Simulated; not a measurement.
## Single-point calculation of Ta4N3

Ta4N3 (I4/mmm, 7 atoms in the cell), computed with DFT r2SCAN, scalar-relativistic, plane waves, PAW, spin-polarised.

The structure derives from a Materials Project entry. Figures and captions count atoms from 1; the log counts them from 0 in places.

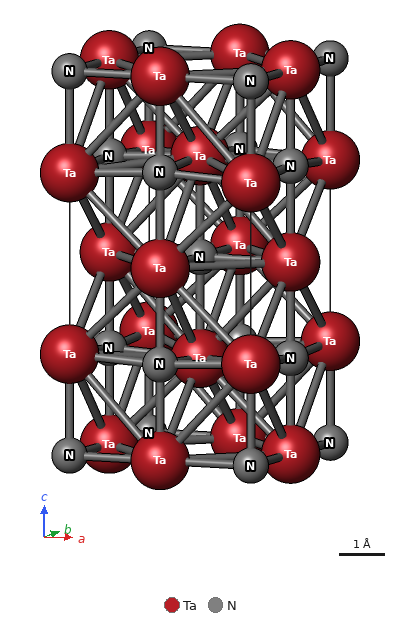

The input geometry (ball-and-stick view of the cell 2 times as large as that of the calculation, set on its symmetry axes, seen slightly off an axis). An atom can appear more than once, as a periodic image. Near neighbours in the periodic cell (some may lie outside the picture): Ta has 4 N at 2.16 to 2.20 Å and 12 Ta at 3.00 to 3.17 Å; Ta has 5 N at 2.21 to 2.27 Å and 12 Ta at 3.00 to 3.17 Å; N has 6 Ta at 2.16 to 2.27 Å.

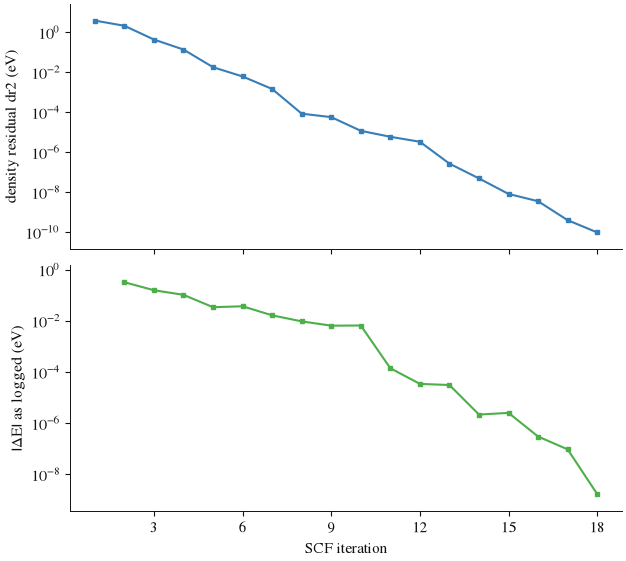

Convergence of the self-consistent field: density residual dr2 and size of the energy change against the SCF iteration. The residual falls at every step.

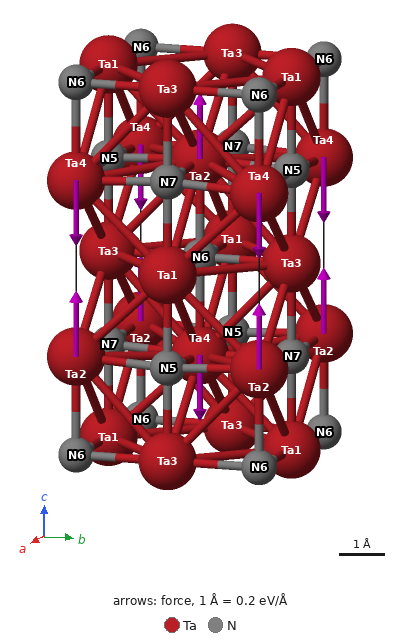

Forces on the atoms as pink arrows (ball-and-stick view of the cell 2 times as large as that of the calculation, set on its symmetry axes, seen slightly off an axis; atoms are numbered from 1 in the order of the input). The largest act on Ta2, Ta4 (0.31 eV/Å). The geometry is not a stationary point of this energy.

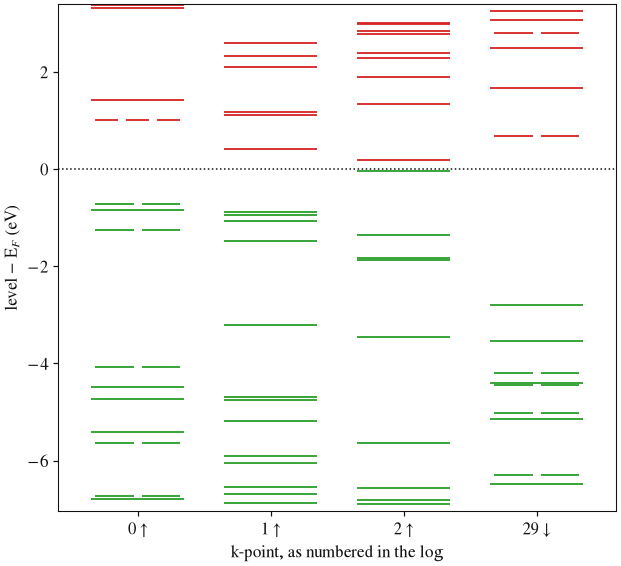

Kohn–Sham levels near the Fermi level (dotted) at the few k-points that the log prints; levels within 0.02 eV of each other stand side by side. The system is metallic on the full mesh.

These pictures come from the run below.

### Input file
```yaml
crystal:
  lattice:
    - [-2.203196, 2.203196, 4.310613]
    - [2.203196, -2.203196, 4.310613]
    - [2.203196, 2.203196, -4.310613]
  atoms:
    - { symbol: Ta, position: [0.0, 0.5, 0.5], spin: 1.0 }
    - { symbol: Ta, position: [0.26382, 0.26382, 0.0], spin: 1.0 }
    - { symbol: Ta, position: [0.5, 0.0, 0.5], spin: 1.0 }
    - { symbol: Ta, position: [0.73618, 0.73618, 0.0], spin: 1.0 }
    - { symbol: "N", position: [0.75, 0.25, 0.5] }
    - { symbol: "N", position: [0.0, 0.0, 0.0] }
    - { symbol: "N", position: [0.25, 0.75, 0.5] }
basis:
  ecutwfc: 500
kpoints:
  mp_grid: { grid: [6, 6, 6] }
hamiltonian:
  xc: r2scan
scf:
  occupations: { method: gaussian, width: 0.1 }
  lower_state_search: "off"
output:
  forces: true
  stress: true
  eigenvalues: true
  populations: true
magnetization:
  spin_polarized: true
```

Launch command:
```bash
dft run input.yaml --threads 2 --pin off --max-ram 5120MiB --backend cpu --events-out ev --progress --plain --runs-dir out
```

### The program's output
```
Engine: dft, x86_64-unknown-linux-gnu
Pseudopotentials: kind: paw
Pseudopotential: Ta, paw, valence charge 13, recommended cutoff 500 eV (meta_gga), Ta.paw
Pseudopotential: N, paw, valence charge 5, recommended cutoff 500 eV (meta_gga), N.paw
Functional definition: r2SCAN
  parameter k0 = 0.174
  parameter k1 = 0.065
  parameter a1 = 4.9479
  exchange = r2scan_x(k0 = k0, k1 = k1, a1 = a1)
  correlation = r2scan_c
Crystal: 7 atoms, lattice volume = 83.696 Å³
Basis set: ecut = 500 eV, 2107 PW (Γ), exchange–correlation on 160×160×160 points (64 copies of the dense FFT grid, shifted against one another)
Bands: 43, of which v1, the nominal top of the filled ones, is band 34 counted from 1 (33 counted from 0)
Symmetry: 16 space group operations
Space group: I4/mmm (ITA 139), of the structure as read, at distance tolerance 4.4e-5 Å
Magnetic group: BNS 139.531 (UNI 1191), of the structure as read, at distance tolerance 4.4e-5 Å
k-points: 30 of 216
Non-local potential: Ta, projectors of the file, l = 0: 3, l = 1: 2, l = 2: 2, l = 3: 1
Non-local potential: N, projectors of the file, l = 0: 2, l = 1: 2, l = 2: 1
PAW form: soft (Blöchl's): semilocal exchange-correlation on the pseudo side does not see the compensation charge
PAW frozen core: Ta, regenerated for the run's functional (the file was generated under x = pbe(κ = 0.804, μ = 0.2195149727645171), c = pbe(β = 0.06672455060314922))
PAW frozen core: N, regenerated for the run's functional (the file was generated under x = pbe(κ = 0.804, μ = 0.2195149727645171), c = pbe(β = 0.06672455060314922))
PAW one-centre angular grid: Ta, 590 points (default); XC on 160 Gauss nodes
PAW one-centre angular grid: N, 302 points (default); XC on 160 Gauss nodes
Initial density: superposition of atomic densities (chi_scale 0.1, normalization cell, long waves kept (reshape's long-wave potential 0.01 eV rms))
Starting moments: Σ|m| = 4 μB on 4 of 7 sites
Initial wavefunctions: pseudopotential atomic-orbital guess
Functional: x = r2scan, c = r2scan; τ floored in thin density (d = 2e-4 eV/Å³)
SCF iter   1: F=-40937.440519 eV  HF=-40938.460568 eV  |F-HF|=1.02e0  |Δ(HF+E_count)|=         —  Δρ=4.98e-2 (↑4.98e-2 ↓4.72e-2)  dr2=3.83e0  dr2_τ=2.31e-1  dr2_m=1.22e0  M=0.445 μB ∫|m|=0.660 μB  β_m=0.30  ethr=3.10e-3  ⟨swp⟩=5.8  Hψ=10311  notcnv=0
preconditioner: auto → Kerker (q_TF=auto, 2.629 Å⁻¹)  [metal: Δε(μ)=0.024 eV  Ē_g=9.899 eV  σ=0.100 eV  W_gap=0.13  n_scr=30 (ndim 8)  ℏωp=24.0 eV  f_vac=0.000  D(μ)=2.60/eV (n_scr^D=14)]
spin=Collinear: Kerker preconditioning applied to the charge; magnetization (m = ρ↑ − ρ↓) channel mixes plain (no charge-response kernel on spin).
SCF iter   2: F=-40938.382733 eV  HF=-40938.781231 eV  |F-HF|=3.98e-1  |Δ(HF+E_count)|=   3.21e-1  Δρ=3.68e-2 (↑3.68e-2 ↓3.53e-2)  dr2=2.10e0  dr2_τ=2.21e-2  dr2_m=6.50e-1  M=0.277 μB ∫|m|=0.498 μB  β_m=0.30  ethr=3.10e-3  ⟨swp⟩=2.0  Hψ=3837  notcnv=0  defer=182  κ⁻¹=1.0e0(r=1)
SCF iter   3: F=-40938.966988 eV  HF=-40938.937024 eV  |F-HF|=3.00e-2  |Δ(HF+E_count)|=   1.56e-1  Δρ=2.34e-2 (↑2.20e-2 ↓2.34e-2)  dr2=4.31e-1  dr2_τ=1.41e-2  dr2_m=3.36e-1  M=0.212 μB ∫|m|=0.404 μB  β_m=0.30  ethr=3.10e-3  ⟨swp⟩=2.9  Hψ=3955  notcnv=0  defer=182  κ⁻¹=1.2e-2(r=2)
SCF iter   4: F=-40939.084444 eV  HF=-40939.040079 eV  |F-HF|=4.44e-2  |Δ(HF+E_count)|=   1.03e-1  Δρ=1.61e-2 (↑1.53e-2 ↓1.61e-2)  dr2=1.36e-1  dr2_τ=2.57e-3  dr2_m=1.75e-1  M=0.173 μB ∫|m|=0.331 μB  β_m=0.30  ethr=6.44e-4  ⟨swp⟩=2.2  Hψ=3819  notcnv=0  defer=168  κ⁻¹=1.1e-2(r=3)
SCF iter   5: F=-40939.136525 eV  HF=-40939.073969 eV  |F-HF|=6.26e-2  |Δ(HF+E_count)|=   3.39e-2  Δρ=1.14e-2 (↑1.14e-2 ↓1.12e-2)  dr2=1.78e-2  dr2_τ=1.64e-3  dr2_m=9.10e-2  M=0.147 μB ∫|m|=0.274 μB  β_m=0.30  ethr=2.02e-4  ⟨swp⟩=2.2  Hψ=4004  notcnv=0  defer=168  κ⁻¹=7.2e-4(r=4)
SCF iter   6: F=-40939.139928 eV  HF=-40939.110803 eV  |F-HF|=2.91e-2  |Δ(HF+E_count)|=   3.68e-2  Δρ=8.31e-3 (↑8.31e-3 ↓7.72e-3)  dr2=6.11e-3  dr2_τ=7.25e-4  dr2_m=4.84e-2  M=0.117 μB ∫|m|=0.223 μB  β_m=0.30  ethr=2.65e-5  ⟨swp⟩=2.5  Hψ=5015  notcnv=0  defer=168  κ⁻¹=4.2e-5(r=5)
SCF iter   7: F=-40939.145269 eV  HF=-40939.127062 eV  |F-HF|=1.82e-2  |Δ(HF+E_count)|=   1.63e-2  Δρ=5.95e-3 (↑5.79e-3 ↓5.95e-3)  dr2=1.45e-3  dr2_τ=3.79e-4  dr2_m=2.62e-2  M=0.090 μB ∫|m|=0.180 μB  β_m=0.30  ethr=9.12e-6  ⟨swp⟩=2.0  Hψ=3703  notcnv=0  defer=168  κ⁻¹=3.6e-5(r=6)
SCF iter   8: F=-40939.147271 eV  HF=-40939.136529 eV  |F-HF|=1.07e-2  |Δ(HF+E_count)|=   9.47e-3  Δρ=4.33e-3 (↑4.28e-3 ↓4.33e-3)  dr2=8.43e-5  dr2_τ=1.57e-4  dr2_m=1.42e-2  M=0.071 μB ∫|m|=0.147 μB  β_m=0.36  ethr=2.17e-6  ⟨swp⟩=2.0  Hψ=3697  notcnv=0  defer=168
Mixer restart at iter 8: flushing history
spin-set hold released at iteration 8 (site moments contracting): the magnetisation degrees of freedom join the quasi-Newton model from the next iteration; the mixer history was flushed
SCF iter   9: F=-40939.148269 eV  HF=-40939.142958 eV  |F-HF|=5.31e-3  |Δ(HF+E_count)|=   6.43e-3  Δρ=3.02e-3 (↑2.97e-3 ↓3.02e-3)  dr2=5.65e-5  dr2_τ=7.78e-5  dr2_m=6.85e-3  M=0.053 μB ∫|m|=0.114 μB  β_m=0.85  ethr=1.26e-7  ⟨swp⟩=2.9  Hψ=4695  notcnv=0  defer=168  κ⁻¹=1.0e0(r=1)
SCF iter  10: F=-40939.149629 eV  HF=-40939.149487 eV  |F-HF|=1.41e-4  |Δ(HF+E_count)|=   6.53e-3  Δρ=2.82e-4 (↑2.82e-4 ↓2.81e-4)  dr2=1.17e-5  dr2_τ=2.56e-6  dr2_m=5.83e-5  M=0.006 μB ∫|m|=0.023 μB  β_m=1.05  ethr=8.44e-8  ⟨swp⟩=3.1  Hψ=5497  notcnv=0  defer=168  κ⁻¹=2.8e-3(r=2)
SCF iter  11: F=-40939.149684 eV  HF=-40939.149627 eV  |F-HF|=5.63e-5  |Δ(HF+E_count)|=   1.40e-4  Δρ=6.16e-5 (↑6.16e-5 ↓6.09e-5)  dr2=5.88e-6  dr2_τ=2.33e-7  dr2_m=1.63e-6  M=0.001 μB ∫|m|=0.005 μB  β_m=0.48  ethr=1.75e-8  ⟨swp⟩=3.0  Hψ=5413  notcnv=0  defer=168  κ⁻¹=9.0e-4(r=3)
SCF iter  12: F=-40939.149689 eV  HF=-40939.149661 eV  |F-HF|=2.79e-5  |Δ(HF+E_count)|=   3.42e-5  Δρ=3.22e-5 (↑3.22e-5 ↓3.21e-5)  dr2=3.31e-6  dr2_τ=1.82e-8  dr2_m=1.14e-7  M=-0.000 μB ∫|m|=0.002 μB  β_m=0.30  ethr=8.77e-9  ⟨swp⟩=2.5  Hψ=4499  notcnv=0  defer=168  κ⁻¹=3.0e-5(r=4)
SCF iter  13: F=-40939.149693 eV  HF=-40939.149692 eV  |F-HF|=5.52e-7  |Δ(HF+E_count)|=   3.09e-5  Δρ=1.33e-5 (↑1.33e-5 ↓1.30e-5)  dr2=2.67e-7  dr2_τ=3.17e-9  dr2_m=8.37e-8  M=-0.000 μB ∫|m|=0.001 μB  β_m=0.34  ethr=4.94e-9  ⟨swp⟩=3.1  Hψ=4899  notcnv=0  defer=168  κ⁻¹=5.8e-6(r=5)
SCF iter  14: F=-40939.149693 eV  HF=-40939.149690 eV  |F-HF|=2.53e-6  |Δ(HF+E_count)|=   2.17e-6  Δρ=9.21e-6 (↑9.21e-6 ↓9.21e-6)  dr2=4.85e-8  dr2_τ=1.86e-9  dr2_m=5.29e-8  M=0.000 μB ∫|m|=0.001 μB  β_m=0.42  ethr=1.49e-10  ⟨swp⟩=12.7  Hψ=11169  notcnv=0  κ⁻¹=2.6e-6(r=6)
SCF iter  15: F=-40939.149693 eV  HF=-40939.149693 eV  |F-HF|=3.59e-7  |Δ(HF+E_count)|=   2.52e-6  Δρ=3.16e-6 (↑3.16e-6 ↓2.86e-6)  dr2=8.13e-9  dr2_τ=3.24e-10  dr2_m=5.30e-9  M=0.000 μB ∫|m|=0.000 μB  β_m=0.42  ethr=7.23e-11  ⟨swp⟩=6.0  Hψ=9835  notcnv=0  κ⁻¹=2.0e-7(r=7)
iter 16 did not close the SCF: its close was put off for a magnetic moment that had not settled (scf_convergence_deferred on its scf_iter line)
SCF iter  16: F=-40939.149693 eV  HF=-40939.149693 eV  |F-HF|=8.90e-8  |Δ(HF+E_count)|=   3.00e-7  Δρ=2.01e-6 (↑2.01e-6 ↓1.74e-6)  dr2=3.51e-9  dr2_τ=1.28e-10  dr2_m=2.10e-9  M=0.000 μB ∫|m|=0.000 μB  β_m=0.30  ethr=1.21e-11  ⟨swp⟩=4.2  Hψ=7618  notcnv=0  κ⁻¹=1.3e-7(r=8)
iter 17 did not close the SCF: its close was put off for a magnetic moment that had not settled (scf_convergence_deferred on its scf_iter line)
SCF iter  17: F=-40939.149693 eV  HF=-40939.149693 eV  |F-HF|=3.07e-9  |Δ(HF+E_count)|=   9.46e-8  Δρ=6.25e-7 (↑6.25e-7 ↓4.83e-7)  dr2=3.96e-10  dr2_τ=1.34e-11  dr2_m=1.87e-10  M=0.000 μB ∫|m|=0.000 μB  β_m=0.30  ethr=5.25e-12  ⟨swp⟩=1.2  Hψ=8194  notcnv=0  κ⁻¹=4.9e-9(r=8)
SCF iter  18: F=-40939.149693 eV  HF=-40939.149693 eV  |F-HF|=2.11e-9  |Δ(HF+E_count)|=   1.70e-9  Δρ=3.44e-7 (↑3.44e-7 ↓2.49e-7)  dr2=9.66e-11  dr2_τ=4.81e-12  dr2_m=5.34e-11  M=0.000 μB ∫|m|=0.000 μB  ethr=1.00e-12  ⟨swp⟩=1.0  Hψ=6281  notcnv=0
WARN: the starting moments were not kept: the SCF closed with an absolute magnetisation of 2.9e-5 μB, where they sum to 4 μB in size (4 sites). That is at most 0.1 of that sum. Measured as dr2_m measures the in/out step, that magnetisation stands 5.9e-11 eV from none, at or under the dr2_threshold of 1.0e-7 eV: it is no larger than a step whose dr2_m would equal this threshold. The system may hold no moment; this SCF shows only that its start led to no more than that. To try another start: raise the starting moments (crystal.atoms[].spin, magnetization.per_species, magnetization.initial_magnetization, or on a non-collinear deck that types none of these the spinor_matrix: blocks that start its atoms; where the total moment is fixed, keep their sum and leave initial_magnetization as it is; typed ones take the place of any that the run laid by itself, positive ones on a crystal's lanthanoids without a Hubbard term where scf.initial_density.shell_occupations: [] is typed) or, if the notice of its spin-set hold's release reads "site moments contracting" or "site moments show no strong build", lengthen the hold (scf.mixing.spin_hold: { on: { confirm: 4 } }). Each may lead to a state that holds a moment. A second SCF, from the converged charge density, with the starting moments and any scf.initial_density.shell_occupations laid on it anew, would have followed, and was not run: the deck does not ask for one (magnetization.retry_lost_moments is false, the default). To let it run, set magnetization.retry_lost_moments: true and run the deck again, where that key's refused combinations let it; where memory then withholds it, that run's warning says so.
SCF 1 converged in 18 iterations: F = -40939.149693 eV  dr2 = 9.66e-11
  greatest PAW one-centre occupation: 0.998 electrons in one spin orbital (limit 2), on the Ta atom at site 3 (counted from 0), in its partial waves of l = 0
this state was not tested for a lower state beside it, because the mixer in use, unlike msr1, does not test its closes by its own steps (another_mixer; see scf.mixing.algorithm and scf.lower_state_search)
SCF converged after 18 iterations
Magnetization: 0.0000 μB (33.5000 up, 33.5000 down)
Absolute magnetization: 0.0000 μB (∫|ρ↑−ρ↓|, with the PAW one-centre terms)
Spin contamination: 0.0000 ħ² per cell (⟨S²⟩ above its minimum at these occupations)
Per-site moments (μB) at R_I (Å): [(4.647977430782344e-7, 0.88906393125), (1.9617109251202977e-6, 0.9101462879906455), (4.647977432124552e-7, 0.88906393125), (1.961710925095412e-6, 0.9101462879906455), (-3.254792400014624e-6, 0.88906393125), (-4.061561646008174e-6, 0.9088183500000001), (-3.254792400063601e-6, 0.88906393125)]
Free energy (F): -40939.149693 eV
Harris-Foulkes:  -40939.149693 eV  (|F-HF|=2.11e-9)
Internal energy: -40939.140981 eV  (E = F + TS)
E sigma→0 (E₀):  -40939.145337 eV
Entropy (-TS):   -0.008712 eV (-1.245 meV/atom)
Fermi energy:    20.238208 eV
--- Per-component energies (eV) ---
  E_band       = -339.142496
  E_kinetic    = 1870.256277
  E_local      = -2426.312695  (includes V_loc(G=0)·N_el)
  E_nonlocal   = 192.631315
  E_hartree    = 826.904363
  E_xc         = -1000.774630
  E_vxc        = -1146.681998  (∫ρ·V_xc dr)
  E_paw        = -34079.198692  (= ΣΔE_a)
  E_vpaw       = -541.828517  (= ΣTr[D̂ρ^β])
  E_aug_tail   = 0.000353  (compensation charges beyond the density's cutoff)
  E_vtau       = 58.984026  (kinetic-family band-sum trace: ∫τ·v_τ [+ j·A + Jᵃ·Aᵃ] dr)
  E_ewald      = -6319.533457
  E_core_change = -3.113815  (= ΣΔE_core)
  E_smearing   = -0.008712  (= −TS)
  E_closure    = -0.000000  (closes the sum)
  Σ components = -40939.149693   (vs F -40939.149693, Δ=0.00e0)
--- Forces (eV/Å), atoms counted from 1 ---
  atom   1  Ta     0.00000000     0.00000000    -0.00000000
  atom   2  Ta    -0.00000000    -0.00000000     0.30543927
  atom   3  Ta     0.00000000     0.00000000    -0.00000000
  atom   4  Ta     0.00000000     0.00000000    -0.30543927
  atom   5  N      0.00000000    -0.00000000     0.00000000
  atom   6  N     -0.00000000     0.00000000     0.00000000
  atom   7  N      0.00000000     0.00000000     0.00000000
  max |Σ_I F_I| component: 5.55e-17 eV/Å
--- Stress (GPa, compression-positive) ---
       -5.671477      -0.000000       0.000000
       -0.000000      -5.671477      -0.000000
        0.000000      -0.000000      -4.930964
  P = ⅓ Tr σ = -5.4246 GPa (-54.246 kbar)
--- Band table (eV; the first three rows and the last of 60) ---
  k-point 0 ↑: bands = ["-50.6454", "-50.6035", "-50.1487", "-50.1152", "-16.8190", "-16.8190", "-16.7333", "-16.5059", "-16.5059", "-16.3637", "-16.3178", "-16.3178", "-16.2311", "-15.9502", "-15.6263", "-15.6263", "1.0577", "2.3973", "2.6566", "12.8099", "13.4582", "13.5161", "13.5161", "14.6014", "14.6014", "14.8228", "15.4993", "15.7521", "16.1649", "16.1649", "18.9820", "18.9820", "19.4046", "19.5105", "19.5105", "21.2476", "21.2511", "21.2511", "21.6639", "23.5456", "23.6055", "24.1538", "24.1685"]
  k-point 1 ↑: bands = ["-50.6397", "-50.6082", "-50.1451", "-50.1200", "-16.9100", "-16.7413", "-16.6534", "-16.6168", "-16.5186", "-16.4824", "-16.2375", "-16.2356", "-16.1697", "-15.9913", "-15.6964", "-15.6067", "1.4455", "2.6772", "2.8969", "12.2350", "12.3771", "13.3645", "13.5569", "13.6900", "14.1970", "14.3400", "15.0582", "15.4787", "15.5572", "17.0373", "18.7582", "19.1632", "19.3014", "19.3462", "20.6490", "21.3532", "21.4113", "22.3433", "22.5651", "22.8424", "23.7436", "24.1926", "24.4620"]
  k-point 2 ↑: bands = ["-50.6281", "-50.6175", "-50.1378", "-50.1293", "-17.0558", "-16.8248", "-16.6799", "-16.5766", "-16.4677", "-16.4338", "-16.2879", "-16.1033", "-16.0898", "-16.0826", "-15.7674", "-15.5511", "2.3239", "3.2655", "3.4164", "10.9045", "11.2521", "12.0299", "12.8975", "12.9681", "13.3489", "13.4321", "13.6681", "14.6115", "16.7834", "18.3775", "18.4065", "18.8777", "20.2021", "20.4301", "21.5868", "22.1229", "22.5181", "22.6222", "23.0097", "23.0747", "23.2273", "23.2515", "24.9853"]
  k-point 29 ↓: bands = ["-50.6410", "-50.6042", "-50.1527", "-50.1154", "-16.9048", "-16.9048", "-16.4684", "-16.4684", "-16.4447", "-16.3824", "-16.2794", "-16.2507", "-16.2507", "-16.1914", "-15.6396", "-15.6396", "1.8704", "2.0584", "2.2286", "11.9595", "13.7620", "13.9430", "13.9430", "15.0941", "15.2127", "15.2127", "15.7989", "15.7989", "15.8309", "16.0319", "16.0319", "16.6936", "17.4315", "20.9235", "20.9235", "21.9105", "22.7307", "23.0473", "23.0473", "23.3138", "23.4969", "23.6868", "23.6875"]
--- Löwdin populations: 7 sites ---
  site symbol       q [e]    m [muB]
     0     Ta     12.4198     0.0000
     1     Ta     12.2792     0.0000
     2     Ta     12.4198     0.0000
     3     Ta     12.2792     0.0000
     4      N      5.7384    -0.0000
     5      N      5.7689    -0.0000
     6      N      5.7384    -0.0000
  spilling = 0.005316 (of n_electrons = 67.000000)
```

### Key numbers

- outcome: converged
- space group (tolerance 0.01 Å): I4/mmm (139)
- electrons treated: 67
- free energy: −40939.1497 eV
- Fermi energy: 20.238 eV
- gap on the k-point mesh: none (metallic)
- net moment of the cell: 0.00 μB
- integrated absolute moment: 0.00 μB
- pressure: −5.42 GPa
- largest force (length of the vector): 0.305 eV/Å
- hardware: 2 threads of Oxide Virtual Turin-like (Zen 5), 32 GiB of memory available, shared host
- wall time: 25 s (CPU time 48 s)
- peak memory: 0.82 GiB

The electronic state found may not be the lowest one. The program warns: some starting moments were not kept; the state was not tested for a lower one. Spin–orbit coupling is left out, which matters for Ta. The cell is under a tension of 5.4 GPa at this level, so it is not at its equilibrium volume.
